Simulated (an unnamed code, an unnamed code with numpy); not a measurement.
# LiHF2: doping and the phonons, part 2 of 2

Does heavy doping soften LiHF2? The cell was relaxed beforehand at this level; its volume lies 4.2 % under that of the starting entry.

unnamed code; DFT LDA, scalar-relativistic, plane waves, PAW.

So far. Step 2 (Tight relaxation): Little changed from the start: no atom moved by 0.005 Å and no cell edge by 0.1 %. The relaxed cell has a = 2.885, c = 12.989 Å (conventional setting).

### Step 5. Ground state, charge -0.24 e/cell

File input.yaml:

```yaml
crystal:
  lattice:
    - [1.4422693677, 0.8326944424, 4.3297465355]
    - [-1.4422693677, 0.8326944424, 4.3297465355]
    - [0.0, -1.6653893807, 4.3297464402]
  atoms:
    - { symbol: Li, position: [1.0, 0.0, 0.0] }
    - { symbol: H, position: [0.5, 0.5, 0.5] }
    - { symbol: F, position: [0.4125168649, 0.4125168649, 0.4125168649] }
    - { symbol: F, position: [0.5874831351, 0.5874831351, 0.5874831351] }
total_charge: -0.24
kpoints:
  mp_grid: { grid: [15, 15, 15] }
hamiltonian:
  xc: lda
scf:
  occupations: { method: fermi_dirac, width: 0.026 }
  n_extra_bands: 10
output:
  forces: true
  stress: true
  eigenvalues: true
  populations: true
```

The run is started by

```console
$ dft run input.yaml --threads 4 --pin off --max-ram 8192MiB --backend cpu --events-out ev --progress --plain --runs-dir out
```

Numbers of over 12 decimals in the logs are rounded to 6 here.

The program printed:

```text
[...]
Crystal: 4 atoms, lattice volume = 31.199 Å³
Basis set: ecut = 420 eV, 615 PW (Γ), FFT grids on a1−a3, a2−a3, a3
Bands: 20, of which v1, the nominal top of the filled ones, is band 9 counted from 1 (8 counted from 0)
Symmetry: 12 space group operations
[...]
k-points: 344 of 3375
[...]
k-point 2: bands = [... 5 lower, -1.3980, -1.3466, -1.1525, -1.1289, 7.7891, 12.5527, 15.9527, 17.5068, ... 7 higher]
  k-point 343: bands = [... 5 lower, -1.5896, -1.4974, -0.9252, -0.8772, 8.2410, 11.7182, 14.9585, 18.5911, ... 7 higher]
--- Löwdin populations: 4 sites ---
  site symbol       q [e]
     0     Li      2.3266
     1      H      0.6182
     2      F      7.5816
     3      F      7.5816
  spilling = 0.007231 (of n_electrons = 18.240000)
[key lines of the parts left out:]
SCF converged after 7 iterations
Free energy (F): -1806.805752 eV
Fermi energy:    8.624094 eV
P = ⅓ Tr σ = 2.1264 GPa (21.264 kbar)
```

It took 3.4 s on 4 threads of Arm Neoverse V1, shared host; peak memory 0.44 GiB.

### Step 6. Phonons, charge -0.24 e/cell

Changes to input.yaml since step 5:

```diff
@@ -19,5 +19,4 @@
 output:
-  forces: true
-  stress: true
   eigenvalues: true
-  populations: true
+phonons:
+  method: dfpt
```

The program printed:

```text
[...]
Crystal: 4 atoms, lattice volume = 31.199 Å³
Basis set: ecut = 420 eV, 615 PW (Γ), exchange–correlation on 64×64×64 points (8 copies of the dense FFT grid, shifted against one another)
Bands: 20, of which v1, the nominal top of the filled ones, is band 9 counted from 1 (8 counted from 0)
Symmetry: 12 space group operations
k-points: 904 of 3375 (irreducible under 2 space group operations, time reversal used)
[...]
k-point 1: bands = [... 5 lower, -1.2822, -1.2354, -1.1069, -1.0844, 7.3876, 12.1070, 16.1537, 17.7061, ... 7 higher]
  k-point 2: bands = [... 5 lower, -1.3980, -1.3466, -1.1525, -1.1289, 7.7891, 12.5527, 15.9526, 17.5068, ... 7 higher]
  k-point 903: bands = [... 5 lower, -1.5896, -1.4974, -0.9252, -0.8772, 8.2410, 11.7182, 14.9585, 18.5911, ... 7 higher]
[...]
ASR residual: 4.947e-5 → 0.000e0 eV/Å²; symmetrization residual: 5.081e-5 eV/Å²
  ASR residual per site (eV/Å²): 3.89e-6 4.95e-5 2.61e-5 2.61e-5
[...]
[key lines of the parts left out:]
SCF converged after 8 iterations
Free energy (F): -1806.805754 eV
Fermi energy:    8.624081 eV
```

The job ended after 85 s (4 threads; peak memory 1.4 GiB; 5.4 min of CPU time).

### Step 7. Ground state, charge -0.08 e/cell

Changes to input.yaml since step 6:

```diff
@@ -10,3 +10,3 @@
     - { symbol: F, position: [0.5874831351, 0.5874831351, 0.5874831351] }
-total_charge: -0.24
+total_charge: -0.08
 kpoints:
@@ -19,4 +19,5 @@
 output:
+  forces: true
+  stress: true
   eigenvalues: true
-phonons:
-  method: dfpt
+  populations: true
```

The program printed:

```text
[...]
Crystal: 4 atoms, lattice volume = 31.199 Å³
Basis set: ecut = 420 eV, 615 PW (Γ), FFT grids on a1−a3, a2−a3, a3
Bands: 20, of which v1, the nominal top of the filled ones, is band 9 counted from 1 (8 counted from 0)
Symmetry: 12 space group operations
[...]
k-points: 344 of 3375
[...]
k-point 2: bands = [... 5 lower, -1.3498, -1.3023, -1.1076, -1.0887, 7.9218, 12.7083, 16.1218, 17.5637, ... 7 higher]
  k-point 343: bands = [... 5 lower, -1.5438, -1.4528, -0.8813, -0.8340, 8.3734, 11.8838, 15.0483, 18.7663, ... 7 higher]
--- Löwdin populations: 4 sites ---
  site symbol       q [e]
     0     Li      2.2696
     1      H      0.5761
     2      F      7.5650
     3      F      7.5650
  spilling = 0.005779 (of n_electrons = 18.080000)
[key lines of the parts left out:]
SCF converged after 6 iterations
Free energy (F): -1808.147591 eV
Fermi energy:    8.135864 eV
P = ⅓ Tr σ = 0.7685 GPa (7.685 kbar)
```

Elapsed: 3.2 s, on 4 threads; peak memory 0.44 GiB.

### Step 8. Phonons, charge -0.08 e/cell

Changes to input.yaml since step 7:

```diff
@@ -19,5 +19,4 @@
 output:
-  forces: true
-  stress: true
   eigenvalues: true
-  populations: true
+phonons:
+  method: dfpt
```

The program printed:

```text
[...]
Crystal: 4 atoms, lattice volume = 31.199 Å³
Basis set: ecut = 420 eV, 615 PW (Γ), exchange–correlation on 64×64×64 points (8 copies of the dense FFT grid, shifted against one another)
Bands: 20, of which v1, the nominal top of the filled ones, is band 9 counted from 1 (8 counted from 0)
Symmetry: 12 space group operations
k-points: 904 of 3375 (irreducible under 2 space group operations, time reversal used)
[...]
k-point 1: bands = [... 5 lower, -1.2399, -1.1913, -1.0612, -1.0420, 7.5231, 12.2649, 16.3106, 17.7725, ... 7 higher]
  k-point 2: bands = [... 5 lower, -1.3498, -1.3023, -1.1077, -1.0887, 7.9217, 12.7083, 16.1217, 17.5637, ... 7 higher]
  k-point 903: bands = [... 5 lower, -1.5438, -1.4528, -0.8814, -0.8340, 8.3733, 11.8838, 15.0483, 18.7663, ... 7 higher]
[...]
ASR residual: 2.315e-5 → 0.000e0 eV/Å²; symmetrization residual: 5.064e-5 eV/Å²
  ASR residual per site (eV/Å²): 2.40e-6 2.10e-5 2.31e-5 2.31e-5
[...]
[key lines of the parts left out:]
SCF converged after 8 iterations
Free energy (F): -1808.147594 eV
Fermi energy:    8.135780 eV
```

Elapsed: 84 s, on 4 threads; peak memory 1.4 GiB.

### Step 9. Self-consistent run, charge 0 e/cell

Changes to input.yaml since step 8:

```diff
@@ -10,3 +10,2 @@
     - { symbol: F, position: [0.5874831351, 0.5874831351, 0.5874831351] }
-total_charge: -0.08
 kpoints:
@@ -19,4 +18,5 @@
 output:
+  forces: true
+  stress: true
   eigenvalues: true
-phonons:
-  method: dfpt
+  populations: true
```

The program printed:

```text
[...]
Crystal: 4 atoms, lattice volume = 31.199 Å³
Basis set: ecut = 420 eV, 615 PW (Γ), FFT grids on a1−a3, a2−a3, a3
Bands: 19, of which v1, the nominal top of the filled ones, is band 9 counted from 1 (8 counted from 0)
Symmetry: 12 space group operations
[...]
k-points: 344 of 3375
[...]
k-point 2: bands = [... 5 lower, -1.3221, -1.2765, -1.0815, -1.0653, 8.0010, 12.7902, 16.2138, 17.5957, ... 6 higher]
  k-point 343: bands = [... 5 lower, -1.5172, -1.4268, -0.8557, -0.8087, 8.4548, 11.9699, 15.0962, 18.8559, ... 6 higher]
--- Löwdin populations: 4 sites ---
  site symbol       q [e]
     0     Li      2.2294
     1      H      0.5626
     2      F      7.5548
     3      F      7.5548
  spilling = 0.005467 (of n_electrons = 18.000000)
[key lines of the parts left out:]
SCF converged after 6 iterations
Free energy (F): -1808.778756 eV
Fermi energy:    3.381563 eV
P = ⅓ Tr σ = -0.0077 GPa (-0.077 kbar)
```

Wall time 3.1 s (4 threads); peak memory 0.43 GiB; 12 s of CPU time.

At this level the gap is 8.26 eV on the k-mesh of the self-consistent run, which can miss the band edges.

### Step 10. Phonons, charge 0 e/cell

Changes to input.yaml since step 9:

```diff
@@ -18,5 +18,4 @@
 output:
-  forces: true
-  stress: true
   eigenvalues: true
-  populations: true
+phonons:
+  method: dfpt
```

The program printed:

```text
[...]
Crystal: 4 atoms, lattice volume = 31.199 Å³
Basis set: ecut = 420 eV, 615 PW (Γ), exchange–correlation on 64×64×64 points (8 copies of the dense FFT grid, shifted against one another)
Bands: 19, of which v1, the nominal top of the filled ones, is band 9 counted from 1 (8 counted from 0)
Symmetry: 12 space group operations
k-points: 904 of 3375 (irreducible under 2 space group operations, time reversal used)
[...]
k-point 1: bands = [... 5 lower, -1.2151, -1.1659, -1.0348, -1.0172, 7.6040, 12.3480, 16.3951, 17.8111, ... 6 higher]
  k-point 2: bands = [... 5 lower, -1.3221, -1.2765, -1.0816, -1.0653, 8.0009, 12.7902, 16.2138, 17.5957, ... 6 higher]
  k-point 903: bands = [... 5 lower, -1.5172, -1.4268, -0.8558, -0.8087, 8.4548, 11.9698, 15.0963, 18.8558, ... 6 higher]
[...]
ASR residual: 2.679e-5 → 0.000e0 eV/Å²; symmetrization residual: 5.029e-5 eV/Å²
  ASR residual per site (eV/Å²): 1.44e-6 2.68e-5 6.47e-6 6.47e-6
[...]
[key lines of the parts left out:]
SCF converged after 8 iterations
Free energy (F): -1808.778758 eV
Fermi energy:    3.381546 eV
```

Run time: 80 s. Hardware: 4 threads; peak memory 1.4 GiB; 5.1 min of CPU time.

### Step 11. Ground state, charge 0.08 e/cell

Changes to input.yaml since step 10:

```diff
@@ -10,2 +10,3 @@
     - { symbol: F, position: [0.5874831351, 0.5874831351, 0.5874831351] }
+total_charge: 0.08
 kpoints:
@@ -18,4 +19,5 @@
 output:
+  forces: true
+  stress: true
   eigenvalues: true
-phonons:
-  method: dfpt
+  populations: true
```

The program printed:

```text
[...]
Crystal: 4 atoms, lattice volume = 31.199 Å³
Basis set: ecut = 420 eV, 615 PW (Γ), FFT grids on a1−a3, a2−a3, a3
Bands: 19, of which v1, the nominal top of the filled ones, is band 9 counted from 1 (8 counted from 0)
Symmetry: 12 space group operations
[...]
k-points: 344 of 3375
[...]
k-point 2: bands = [... 5 lower, -1.4296, -1.3886, -1.1969, -1.1708, 8.0240, 12.8228, 16.2223, 17.5904, ... 6 higher]
  k-point 343: bands = [... 5 lower, -1.6264, -1.5382, -0.9730, -0.9269, 8.4886, 11.9815, 15.0908, 18.8943, ... 6 higher]
--- Löwdin populations: 4 sites ---
  site symbol       q [e]
     0     Li      2.2252
     1      H      0.5578
     2      F      7.5218
     3      F      7.5218
  spilling = 0.005207 (of n_electrons = 17.920000)
[key lines of the parts left out:]
SCF converged after 6 iterations
Free energy (F): -1808.709930 eV
Fermi energy:    -0.957402 eV
P = ⅓ Tr σ = 1.6465 GPa (16.465 kbar)
```

Elapsed: 3.5 s, on 4 threads; peak memory 0.43 GiB.

### Step 12. Phonons, charge 0.08 e/cell

Changes to input.yaml since step 11:

```diff
@@ -19,5 +19,4 @@
 output:
-  forces: true
-  stress: true
   eigenvalues: true
-  populations: true
+phonons:
+  method: dfpt
```

The program printed:

```text
[...]
Crystal: 4 atoms, lattice volume = 31.199 Å³
Basis set: ecut = 420 eV, 615 PW (Γ), exchange–correlation on 64×64×64 points (8 copies of the dense FFT grid, shifted against one another)
Bands: 19, of which v1, the nominal top of the filled ones, is band 9 counted from 1 (8 counted from 0)
Symmetry: 12 space group operations
k-points: 904 of 3375 (irreducible under 2 space group operations, time reversal used)
[...]
k-point 1: bands = [... 5 lower, -1.3282, -1.2722, -1.1508, -1.1280, 7.6317, 12.3848, 16.3911, 17.8180, ... 6 higher]
  k-point 2: bands = [... 5 lower, -1.4296, -1.3886, -1.1969, -1.1708, 8.0240, 12.8228, 16.2223, 17.5904, ... 6 higher]
  k-point 903: bands = [... 5 lower, -1.6264, -1.5382, -0.9730, -0.9269, 8.4885, 11.9815, 15.0908, 18.8943, ... 6 higher]
[...]
ASR residual: 3.731e-5 → 0.000e0 eV/Å²; symmetrization residual: 5.038e-5 eV/Å²
  ASR residual per site (eV/Å²): 1.35e-6 2.65e-5 3.73e-5 3.73e-5
[...]
[key lines of the parts left out:]
SCF converged after 8 iterations
Free energy (F): -1808.709932 eV
Fermi energy:    -0.957428 eV
```

Wall time 83 s (4 threads); peak memory 1.4 GiB.

### Step 13. Self-consistent run, charge 0.24 e/cell

Changes to input.yaml since step 12:

```diff
@@ -10,3 +10,3 @@
     - { symbol: F, position: [0.5874831351, 0.5874831351, 0.5874831351] }
-total_charge: 0.08
+total_charge: 0.24
 kpoints:
@@ -19,4 +19,5 @@
 output:
+  forces: true
+  stress: true
   eigenvalues: true
-phonons:
-  method: dfpt
+  populations: true
```

The program printed:

```text
[...]
Crystal: 4 atoms, lattice volume = 31.199 Å³
Basis set: ecut = 420 eV, 615 PW (Γ), FFT grids on a1−a3, a2−a3, a3
Bands: 19, of which v1, the nominal top of the filled ones, is band 9 counted from 1 (8 counted from 0)
Symmetry: 12 space group operations
[...]
k-points: 344 of 3375
[...]
k-point 2: bands = [... 5 lower, -1.6484, -1.6158, -1.4306, -1.3848, 8.0704, 12.8895, 16.2357, 17.5831, ... 6 higher]
  k-point 343: bands = [... 5 lower, -1.8481, -1.7640, -1.2104, -1.1663, 8.5560, 12.0057, 15.0788, 18.9722, ... 6 higher]
--- Löwdin populations: 4 sites ---
  site symbol       q [e]
     0     Li      2.2170
     1      H      0.5482
     2      F      7.4555
     3      F      7.4555
  spilling = 0.004721 (of n_electrons = 17.760000)
[key lines of the parts left out:]
SCF converged after 6 iterations
Free energy (F): -1808.531448 eV
Fermi energy:    -1.267975 eV
P = ⅓ Tr σ = 5.0101 GPa (50.101 kbar)
```

Wall time 3.2 s (4 threads); peak memory 0.44 GiB.

### Step 14. Phonons, charge 0.24 e/cell

Changes to input.yaml since step 13:

```diff
@@ -19,5 +19,4 @@
 output:
-  forces: true
-  stress: true
   eigenvalues: true
-  populations: true
+phonons:
+  method: dfpt
```

The program printed:

```text
[...]
Crystal: 4 atoms, lattice volume = 31.199 Å³
Basis set: ecut = 420 eV, 615 PW (Γ), exchange–correlation on 64×64×64 points (8 copies of the dense FFT grid, shifted against one another)
Bands: 19, of which v1, the nominal top of the filled ones, is band 9 counted from 1 (8 counted from 0)
Symmetry: 12 space group operations
k-points: 904 of 3375 (irreducible under 2 space group operations, time reversal used)
[...]
k-point 1: bands = [... 5 lower, -1.5576, -1.4897, -1.3860, -1.3513, 7.6872, 12.4599, 16.3794, 17.8349, ... 6 higher]
  k-point 2: bands = [... 5 lower, -1.6484, -1.6159, -1.4306, -1.3848, 8.0704, 12.8895, 16.2357, 17.5831, ... 6 higher]
  k-point 903: bands = [... 5 lower, -1.8481, -1.7640, -1.2104, -1.1663, 8.5560, 12.0057, 15.0788, 18.9722, ... 6 higher]
[...]
ASR residual: 2.230e-5 → 0.000e0 eV/Å²; symmetrization residual: 5.040e-5 eV/Å²
  ASR residual per site (eV/Å²): 7.55e-6 2.23e-5 1.45e-5 1.45e-5
[...]
[key lines of the parts left out:]
SCF converged after 8 iterations
Free energy (F): -1808.531451 eV
Fermi energy:    -1.268011 eV
```

Wall time 84 s (4 threads); peak memory 1.4 GiB.

### Step 15. Ground state, charge 0.6 e/cell

Changes to input.yaml since step 14:

```diff
@@ -10,3 +10,3 @@
     - { symbol: F, position: [0.5874831351, 0.5874831351, 0.5874831351] }
-total_charge: 0.24
+total_charge: 0.6
 kpoints:
@@ -19,4 +19,5 @@
 output:
+  forces: true
+  stress: true
   eigenvalues: true
-phonons:
-  method: dfpt
+  populations: true
```

The program printed:

```text
[...]
Crystal: 4 atoms, lattice volume = 31.199 Å³
Basis set: ecut = 420 eV, 615 PW (Γ), FFT grids on a1−a3, a2−a3, a3
Bands: 19, of which v1, the nominal top of the filled ones, is band 9 counted from 1 (8 counted from 0)
Symmetry: 12 space group operations
[...]
k-points: 344 of 3375
[...]
k-point 2: bands = [... 5 lower, -2.1607, -2.1402, -1.9688, -1.9011, 8.1746, 13.0485, 16.2352, 17.5740, ... 6 higher]
  k-point 343: bands = [... 5 lower, -2.3606, -2.2851, -1.7570, -1.7168, 8.7072, 12.0611, 15.0351, 19.1518, ... 6 higher]
--- Löwdin populations: 4 sites ---
  site symbol       q [e]
     0     Li      2.1992
     1      H      0.5265
     2      F      7.3041
     3      F      7.3041
  spilling = 0.003795 (of n_electrons = 17.400000)
[key lines of the parts left out:]
SCF converged after 8 iterations
Free energy (F): -1807.959340 eV
Fermi energy:    -1.902245 eV
P = ⅓ Tr σ = 12.6254 GPa (126.254 kbar)
```

Elapsed: 3.8 s, on 4 threads; peak memory 0.44 GiB; 14 s of CPU time.

### Step 16. Phonons, charge 0.6 e/cell

Changes to input.yaml since step 15:

```diff
@@ -19,5 +19,4 @@
 output:
-  forces: true
-  stress: true
   eigenvalues: true
-  populations: true
+phonons:
+  method: dfpt
```

The program printed:

```text
[...]
Crystal: 4 atoms, lattice volume = 31.199 Å³
Basis set: ecut = 420 eV, 615 PW (Γ), exchange–correlation on 64×64×64 points (8 copies of the dense FFT grid, shifted against one another)
Bands: 19, of which v1, the nominal top of the filled ones, is band 9 counted from 1 (8 counted from 0)
Symmetry: 12 space group operations
k-points: 904 of 3375 (irreducible under 2 space group operations, time reversal used)
[...]
k-point 1: bands = [... 5 lower, -2.0866, -2.0101, -1.9273, -1.8770, 7.8105, 12.6372, 16.3235, 17.8783, ... 6 higher]
  k-point 2: bands = [... 5 lower, -2.1608, -2.1403, -1.9688, -1.9011, 8.1746, 13.0485, 16.2352, 17.5740, ... 6 higher]
  k-point 903: bands = [... 5 lower, -2.3607, -2.2851, -1.7570, -1.7168, 8.7072, 12.0611, 15.0351, 19.1518, ... 6 higher]
[...]
ASR residual: 2.586e-5 → 0.000e0 eV/Å²; symmetrization residual: 5.035e-5 eV/Å²
  ASR residual per site (eV/Å²): 7.29e-6 2.59e-5 2.37e-5 2.37e-5
[...]
[key lines of the parts left out:]
SCF converged after 9 iterations
Free energy (F): -1807.959342 eV
Fermi energy:    -1.902249 eV
```

It took 84 s on 4 threads; peak memory 1.4 GiB.

### Step 17. The series

This step: DFT LDA, scalar-relativistic, plane waves, PAW (unnamed code with numpy post-processing).

At the cell of the ground state; adiabatic phonons, no LO-TO term. Series, by row:

| cell charge x on a uniform background (positive: holes) (e/cell) | carriers (cm^-3) | pressure change (GPa) | gap between the band sets (eV) | Fermi level - valence top (eV) | largest force component (eV/Å) | highest Γ mode (cm⁻¹) | lowest optical Γ mode (cm⁻¹) | lowest mode off Γ (cm⁻¹) |
| --- | --- | --- | --- | --- | --- | --- | --- | --- |
| -0.6 | 1.92e22 | 6.276 | 7.932 | 10.36 | 1.591 | 1842 | 158.6 | - |
| -0.24 | 7.69e21 | 2.133 | 8.106 | 9.489 | 0.5774 | 1830 | 166 | - |
| -0.08 | 2.56e21 | 0.775 | 8.2 | 8.958 | 0.2006 | 1844 | 167.5 | - |
| 0 | 0 | -0.001 | 8.256 | - | 0 | 1845 | 171.8 | - |
| 0.08 | 2.56e21 | 1.653 | 8.404 | -0.0425 | 0.0123 | 1421 | 158.5 | - |
| 0.24 | 7.69e21 | 5.017 | 8.703 | -0.1132 | 0.0299 | 1162 | 165.8 | - |
| 0.6 | 1.92e22 | 12.63 | 9.386 | -0.1959 | 0.0415 | 1134 | 174 | - |

Table of frequency by cell charge x on a uniform background (positive: holes):

| cell charge x on a uniform background (positive: holes) (e/cell) | highest Γ mode (cm⁻¹) | lowest optical Γ mode (cm⁻¹) |
| --- | --- | --- |
| -0.600 | 1842 | 159 |
| -0.240 | 1830 | 166 |
| -0.080 | 1844 | 168 |
| 0.000 | 1845 | 172 |
| 0.080 | 1421 | 158 |
| 0.240 | 1162 | 166 |
| 0.600 | 1134 | 174 |

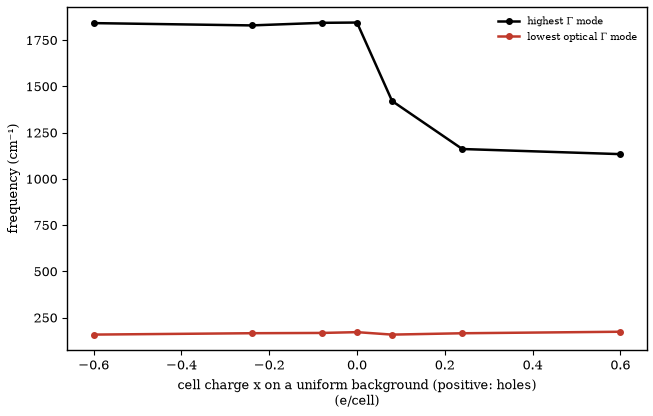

Frequency against cell charge x on a uniform background (positive: holes).

### Step 18. Summary of results

```
cell charge x on a uniform background (positive: holes) (e/cell), first and last : -0.6 and 0.6
pressure change (GPa), first and last                                            : 6.276 and 12.63
gap between the band sets (eV), first and last                                   : 7.932 and 9.386
Fermi level - valence top (eV), first and last                                   : 10.36 and -0.1959
largest force component (eV/Å), first and last                                   : 1.591 and 0.0415
highest Γ mode (cm⁻¹), first and last                                            : 1842 and 1134
lowest optical Γ mode (cm⁻¹), first and last                                     : 158.6 and 174
```

In words: With electrons at 1.9e22 cm⁻³ the highest zone-centre frequency falls by 0.2 %. With holes at 1.9e22 cm⁻³ the highest zone-centre frequency falls by 38.5 %. The highest zone-centre frequency goes from 1845 to 1134 cm⁻¹ at the last point. Frequencies are ranked by size, not followed by pattern, so where modes cross a single mode can soften far more than these figures show. In the members of the series only the zone centre was solved for the phonons. The ions stay at the places of the neutral crystal. The added charge is neutralised by a uniform background, so no dopant atoms are present, and the pressure of such a cell depends on that convention.

[Launcher and loader lines and one remark on files are left out of these logs.]

[Logs are printed without paths, hosts, clocks, repeated set-up lines and the standing remarks that a program may print on its own settings, such as how far it seeks lower states.]

[Hosts, paths, dates, database ids (printed as entryN), source tags and the programs' standing remarks are cut or masked in the printed files.]
